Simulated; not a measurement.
# SiNi₂: what the fields show

The calculation's input:

```
crystal:
  lattice:
    - [4.99, 0.0, 0.0]
    - [0.0, 3.72, 0.0]
    - [0.0, 0.0, 7.03]
  atoms:
    - { symbol: Si, position: [0.286, 0.75, 0.614] }
    - { symbol: Si, position: [0.714, 0.25, 0.386] }
    - { symbol: Si, position: [0.214, 0.25, 0.114] }
    - { symbol: Si, position: [0.786, 0.75, 0.886] }
    - { symbol: Ni, position: [0.958, 0.75, 0.203] }
    - { symbol: Ni, position: [0.042, 0.25, 0.797] }
    - { symbol: Ni, position: [0.542, 0.25, 0.703] }
    - { symbol: Ni, position: [0.458, 0.75, 0.297] }
    - { symbol: Ni, position: [0.825, 0.75, 0.563] }
    - { symbol: Ni, position: [0.175, 0.25, 0.437] }
    - { symbol: Ni, position: [0.675, 0.25, 0.063] }
    - { symbol: Ni, position: [0.325, 0.75, 0.937] }
scf:
  occupations: { method: gaussian, width: 0.1 }
output:
  forces: true
  stress: true
  eigenvalues: true
  write_density: true
  write_potential: true
  elf: true
  volumetric_format: npy
kpoints:
  mp_grid: { grid: [10, 12, 6] }
hamiltonian:
  xc: pbesol
  pseudopotentials: { kind: paw, paw: { folder: soft_1 } }
relax:
  f_tol: 0.003
  max_steps: 60
  cell: { stress_tol: 0.02 }
```

Command:

```sh
dft run input.yaml --threads 8 --pin off --max-ram 16384MiB --backend cpu --events-out ev --progress --plain --runs-dir out
```

Below, planes, directions and counts refer to the conventional cell (a = 4.91 Å, b = 3.70 Å, c = 7.01 Å, α = 90.00°, β = 90.00°, γ = 90.00°).

The fields are those of the relaxed geometry.

Space group Pnma; computed without spin polarisation; PAW files of the earlier set (soft_1).

The calculation used an electronic-structure code, DFT PBEsol, scalar-relativistic, plane waves, PAW.

In a PAW calculation such maps are meaningful between the atoms, not at the nuclei.

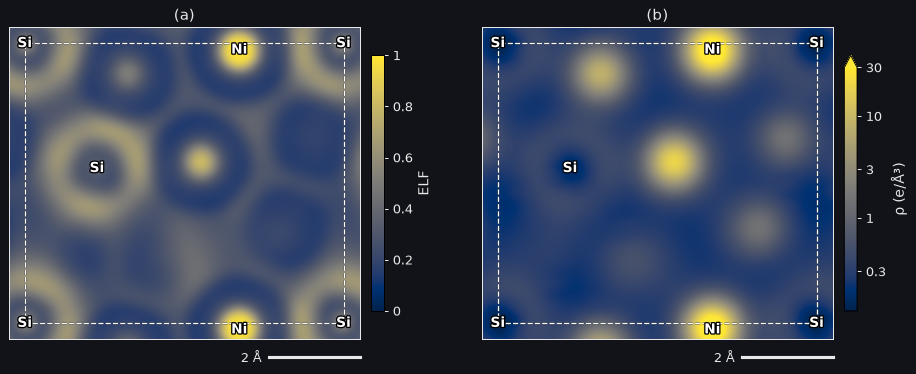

Figure 1. (a) electron localisation function; (b) valence pseudo-density on the (110) plane of the conventional cell.

**Interpret the plot.**

- The section cuts through Si and Ni sites.
- Atoms just off the plane (Ni, 0.4 Å away) can leave unmarked features too.
- Si–Ni (2.29 Å): the density is about 0.47 e/Å³ at the midpoint; the ELF peaks at about 0.65 in the valence shell of Si, 0.9 Å from its nucleus, and is about 0.45 at the midpoint.
- Between the atoms the lowest density in this plane is 0.18 e/Å³.
- The features right at Ni lie inside the PAW spheres, where the map follows smoothed inner orbitals and isn't to be read closely.

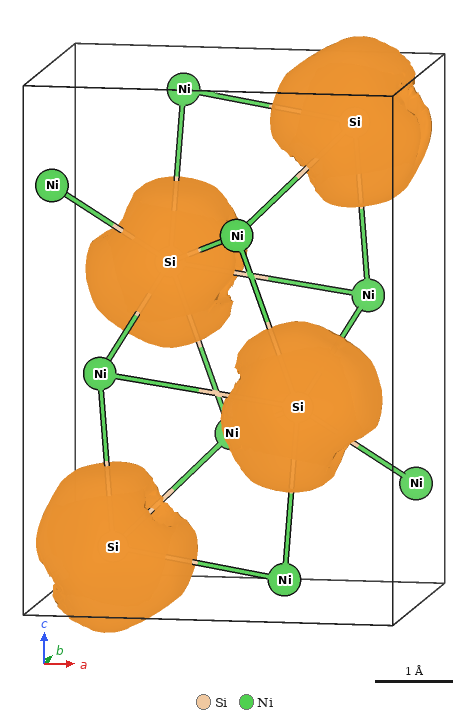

Figure 2. Isosurface of the electron localisation function at 0.55 (orange), seen slightly off an axis. Core shells and regions of very low density are left out. Sticks mark near contacts.

**Describe the localisation domains.**

The ELF exceeds this value in four regions wrapped around Si (the valence shell of each), counted in one cell of 12 atoms. Any copies at cell faces, edges or corners count once. Profiles from the grid: Si–Ni (2.39 Å): the ELF peaks at about 0.65 in the valence shell of Si, 0.9 Å from its nucleus, and is about 0.45 at the midpoint.

**Does the calculation give a band gap?**

It is gapless in this calculation (a metal or semimetal).

Timing: the PBEsol cell relaxation behind this (12 atoms in its input) took 36 s of wall time on 8 threads of AMD EPYC 9R45 (Zen 5), with a peak memory of 2 GiB. The host was shared, and the program was a development build.
